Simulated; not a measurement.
# Ca: energies, forces and stress near the listed structure, part 2 of 2

How do energy, forces, pressure and gap of Ca change under random distortions, further strains and shifts, other functionals? Each case is one self-consistent run.

DFT PBE, scalar-relativistic, plane waves, PAW. The steps go on from the part before.

## Step 6: A change within a subgroup

The change: strain xx, yy, zz, yz, xz, xy = -1.5, -1.5, -1.5, -4.0, +4.0, +4.0 %.

File input.yaml:

```yaml
crystal:
  lattice:
    - [3.436396268, 0.1395462536, 0.1395462536]
    - [0.1395462536, 3.436396268, -0.1395462536]
    - [0.1395462536, -0.1395462536, 3.436396268]
  atoms:
    - { symbol: Ca, position: [0.0, 0.0, 0.0] }
basis:
  ecutwfc: 420
kpoints:
  mp_grid: { grid: [12, 12, 12] }
hamiltonian:
  xc: pbe
scf:
  occupations: { method: gaussian, width: 0.1 }
output:
  forces: true
  stress: true
  eigenvalues: true
```

The run is started by

```console
> dft run input.yaml --threads 1 --pin off --max-ram 1331MiB --backend cpu --events-out ev --progress --plain --runs-dir out
```

Log (excerpt; [...] marks lines left out):

```text
Warning: RAYON_NUM_THREADS=1 ignored (pool sized by the plan → 1); use --threads N
[...]
Pseudopotentials: kind: paw
Pseudopotential: Ca, paw, valence charge 10, recommended cutoff 420 eV (normal), Ca.paw
Functional definition: PBE
[...]
Crystal: 1 atoms, lattice volume = 40.374 Å³
Basis set: ecut = 420 eV, 793 PW (Γ), exchange–correlation on 48×48×48 points (8 copies of the dense FFT grid, shifted against one another)
Bands: 9, of which v1, the nominal top of the filled ones, is band 5 counted from 1 (4 counted from 0)
Symmetry: 12 space group operations
Space group: R-3m (ITA 166), of the structure as read, at distance tolerance 3.4e-5 Å
k-points: 189 of 1728
[...]
SCF iter   1: F=—  HF=-1816.485391 eV  |F-HF|=—  |Δ(HF+E_count)|=         —  Δρ=1.56e-3  dr2=1.66e-3  ethr=1.77e-3  ⟨swp⟩=5.9  Hψ=13878  notcnv=0
[...]
SCF iter   6: F=-1816.485465 eV  HF=-1816.485465 eV  |F-HF|=8.69e-10  |Δ(HF+E_count)|=   1.59e-8  Δρ=2.54e-6  dr2=1.83e-9  ethr=3.86e-10  ⟨swp⟩=2.1  Hψ=6026  notcnv=0
the search or the solves at the SCF's close seem to have found levels that the self-consistency loop had missed (the run counts 1). By its estimate they hold under 1e-12 electrons; where the run keeps them, the occupations were computed again with them
[...]
SCF converged after 6 iterations
Free energy (F): -1816.485465 eV
[...]
E sigma→0 (E₀):  -1816.483145 eV
Entropy (-TS):   -0.004641 eV (-4.641 meV/atom)
Fermi energy:    5.180785 eV
[...]
--- Forces (eV/Å), atoms counted from 1 ---
  atom   1  Ca     0.00000000    -0.00000000     0.00000000
[...]
--- Stress (GPa, compression-positive) ---
        0.875407       0.742507       0.742507
        0.742507       0.875407      -0.742507
        0.742507      -0.742507       0.875407
  P = ⅓ Tr σ = 0.8754 GPa (8.754 kbar)
--- Band table (eV; the first three rows and the last of 189) ---
  k-point 0: bands = ["-36.9159", "-17.7907", "-17.7907", "-17.7864", "1.2230", "6.0624", "6.0624", "9.3541", "9.4412"]
[...]
```

Wall time 7.6 s (1 thread of an x86-64 CPU, shared host); peak memory 0.36 GiB.

## Step 7: Functional and cell changed: PBEsol

Against the listed cell: strain xx, yy, zz, yz, xz, xy = -3.3, -3.3, -3.3, +0.0, +0.0, +0.0 %.

File input.yaml:

```yaml
crystal:
  lattice:
    - [3.3739842061, 0.0, 0.0]
    - [0.0, 3.3739842061, 0.0]
    - [0.0, 0.0, 3.3739842061]
  atoms:
    - { symbol: Ca, position: [0.0, 0.0, 0.0] }
basis:
  ecutwfc: 420
kpoints:
  mp_grid: { grid: [12, 12, 12] }
hamiltonian:
  xc: pbesol
scf:
  occupations: { method: gaussian, width: 0.1 }
output:
  forces: true
  stress: true
  eigenvalues: true
  write_density: true
  write_potential: true
  elf: true
  volumetric_format: npy
```

The run is started by

```console
> dft run input.yaml --threads 1 --pin off --max-ram 1331MiB --backend cpu --events-out ev --progress --plain --runs-dir out
```

Log (excerpt; [...] marks lines left out):

```text
Warning: RAYON_NUM_THREADS=1 ignored (pool sized by the plan → 1); use --threads N
[...]
Pseudopotentials: kind: paw
Pseudopotential: Ca, paw, valence charge 10, recommended cutoff 420 eV (normal), Ca.paw
Functional definition: PBEsol
[...]
Crystal: 1 atoms, lattice volume = 38.409 Å³
Basis set: ecut = 420 eV, 739 PW (Γ), exchange–correlation on 48×48×48 points (8 copies of the dense FFT grid, shifted against one another)
Bands: 9, of which v1, the nominal top of the filled ones, is band 5 counted from 1 (4 counted from 0)
Symmetry: 48 space group operations
Space group: Pm-3m (ITA 221), of the structure as read, at distance tolerance 3.4e-5 Å
k-points: 84 of 1728
[...]
SCF iter   1: F=—  HF=-1793.336072 eV  |F-HF|=—  |Δ(HF+E_count)|=         —  Δρ=2.20e-3  dr2=1.73e-3  ethr=1.77e-3  ⟨swp⟩=5.9  Hψ=6101  notcnv=0
[...]
SCF iter   6: F=-1793.335609 eV  HF=-1793.335609 eV  |F-HF|=3.18e-12  |Δ(HF+E_count)|=  3.00e-11  Δρ=1.22e-7  dr2=2.38e-12  ethr=1.90e-12  ⟨swp⟩=3.8  Hψ=3221  notcnv=0
[...]
SCF converged after 6 iterations
Free energy (F): -1793.335609 eV
[...]
E sigma→0 (E₀):  -1793.334060 eV
Entropy (-TS):   -0.003097 eV (-3.097 meV/atom)
Fermi energy:    5.443576 eV
[...]
--- Forces (eV/Å), atoms counted from 1 ---
  atom   1  Ca     0.00000000     0.00000000     0.00000000
[...]
--- Stress (GPa, compression-positive) ---
        0.876329      -0.000000       0.000000
        0.000000       0.876329       0.000000
        0.000000       0.000000       0.876329
  P = ⅓ Tr σ = 0.8763 GPa (8.763 kbar)
--- Band table (eV; the first three rows and the last of 84) ---
  k-point 0: bands = ["-36.3758", "-17.3055", "-17.3055", "-17.3055", "1.4284", "6.2368", "6.2368", "9.9513", "9.9513"]
[...]
```

Wall time 3.6 s (1 thread of an x86-64 CPU, shared host); peak memory 0.31 GiB.

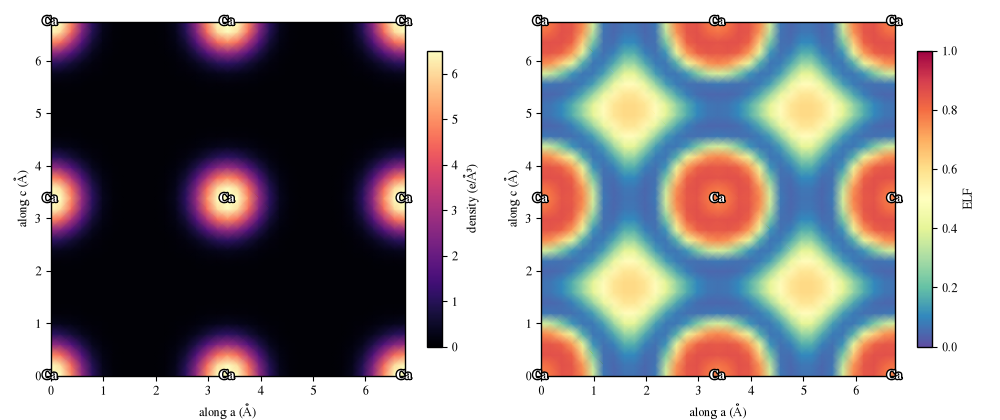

Density (left) and ELF (right) in a lattice plane of the grid's cell (edges 3.37 and 3.37 Å, at 0.000 of the third edge), which holds Ca. Only atoms in the plane are labelled. Both are smooth fields of the valence electrons: close to the nuclei they are not physical.

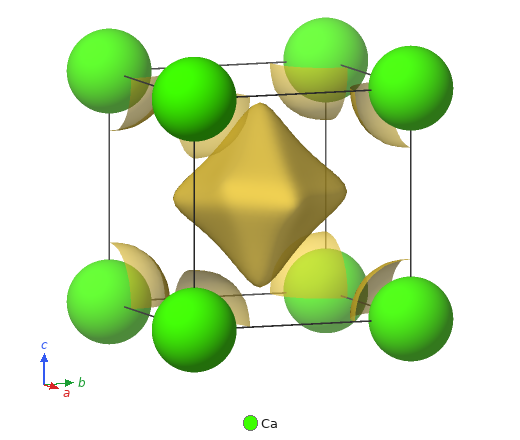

Surface of ELF = 0.63, drawn in one cell.

Maxima of ELF outside the ion cores: 0.69 between the atoms, 2.8 Å from Ca.

## Step 8: Changing settings: dispersion d3bjatm, mixing.algorithm anderson, mixing.beta 0.3, mixing.ndim 8, preconditioner kerker_dos

Changes to input.yaml since step 7:

```diff
@@ -13,11 +13,13 @@
   xc: pbesol
+  dispersion: d3bjatm
 scf:
   occupations: { method: gaussian, width: 0.1 }
+  mixing:
+    algorithm: anderson
+    beta: 0.3
+    ndim: 8
+    preconditioner: kerker_dos
 output:
   forces: true
+  eigenvalues: true
   stress: true
-  eigenvalues: true
-  write_density: true
-  write_potential: true
-  elf: true
-  volumetric_format: npy
```

The run is started by

```console
> dft run input.yaml --threads 1 --pin off --max-ram 1331MiB --backend cpu --events-out ev --progress --plain --runs-dir out
```

Log (excerpt; [...] marks lines left out):

```text
Warning: RAYON_NUM_THREADS=1 ignored (pool sized by the plan → 1); use --threads N
[...]
Pseudopotentials: kind: paw
Pseudopotential: Ca, paw, valence charge 10, recommended cutoff 420 eV (normal), Ca.paw
Functional definition: PBEsol
[...]
Crystal: 1 atoms, lattice volume = 38.409 Å³
Basis set: ecut = 420 eV, 739 PW (Γ), exchange–correlation on 48×48×48 points (8 copies of the dense FFT grid, shifted against one another)
Bands: 9, of which v1, the nominal top of the filled ones, is band 5 counted from 1 (4 counted from 0)
Symmetry: 48 space group operations
Space group: Pm-3m (ITA 221), of the structure as read, at distance tolerance 3.4e-5 Å
k-points: 84 of 1728
[...]
SCF iter   1: F=—  HF=-1793.591996 eV  |F-HF|=—  |Δ(HF+E_count)|=         —  Δρ=2.20e-3  dr2=1.73e-3  ethr=1.77e-3  ⟨swp⟩=5.9  Hψ=6101  notcnv=0
[...]
SCF iter   6: F=-1793.591532 eV  HF=-1793.591532 eV  |F-HF|=4.72e-9  |Δ(HF+E_count)|=   1.15e-7  Δρ=9.32e-6  dr2=2.31e-8  ethr=1.00e-9  ⟨swp⟩=5.1  Hψ=3654  notcnv=0
[...]
SCF converged after 6 iterations
Stability not checked: this state was not tested for a lower state beside it, because the mixer in use, unlike msr1, does not test its closes by its own steps (another_mixer; see scf.mixing.algorithm and scf.lower_state_search)
Free energy (F): -1793.591532 eV
[...]
E sigma→0 (E₀):  -1793.589984 eV
Entropy (-TS):   -0.003097 eV (-3.097 meV/atom)
Fermi energy:    5.443605 eV
[...]
--- Forces (eV/Å), atoms counted from 1 ---
  atom   1  Ca    -0.00000000     0.00000000    -0.00000000
[...]
--- Stress (GPa, compression-positive) ---
       -0.154543      -0.000000       0.000000
        0.000000      -0.154543       0.000000
        0.000000       0.000000      -0.154543
  P = ⅓ Tr σ = -0.1545 GPa (-1.545 kbar)
--- Band table (eV; the first three rows and the last of 84) ---
  k-point 0: bands = ["-36.3756", "-17.3053", "-17.3053", "-17.3053", "1.4284", "6.2369", "6.2369", "9.9514", "9.9514"]
[...]
```

Run time: 3.1 s. Hardware: 1 thread of an x86-64 CPU, shared host; peak memory 0.31 GiB.

```tsv
run	ending	energy change	pressure (GPa)	gap (eV)	force (eV/Å)	cycles	time
step 7	converged	0	0.9	0.00	0.00	6	3.6 s
variant	converged	-255.9 meV/atom (offset of the dispersion model)	-0.2	0.00	0.00	6	3.1 s
```

Changing the dispersion term and mixing moves the energy by -255.9 meV/atom, and the pressure goes from 0.9 to -0.2 GPa. The dispersion term adds attraction between atoms and pulls the pressure down.

## Step 9: All points side by side

What follows sums up all 2 parts.

| step | case | energy (meV/atom) | pressure (GPa) | largest force (eV/Å) | gap on the mesh (eV) |
| --- | --- | --- | --- | --- | --- |
| 2 | a random distortion, cell strained | +0.0 | -1.0 | 0.00 | 0.00 |
| 4 | random moves and strain, cell strained | -21.2 | -0.2 | 0.00 | 0.00 |
| 6 | a change within a subgroup | -33.1* | 0.9 | 0.00 | 0.00 |
| 7 | functional and cell changed: PBEsol | n/a | 0.9 | 0.00 | 0.00 |

Energies are counted from step 2, with the smearing taken to zero; a star marks another k mesh, which can shift energies by itself, so starred rows don't rank against the others. Other atoms or functionals have another zero of energy (n/a). A gap of 0.00 means none on the mesh at this level.

In words: With one atom in the cell, moving it shifts the whole crystal, so no force arises from that. The distorted cells of the listed formula and level show no gap on the mesh.
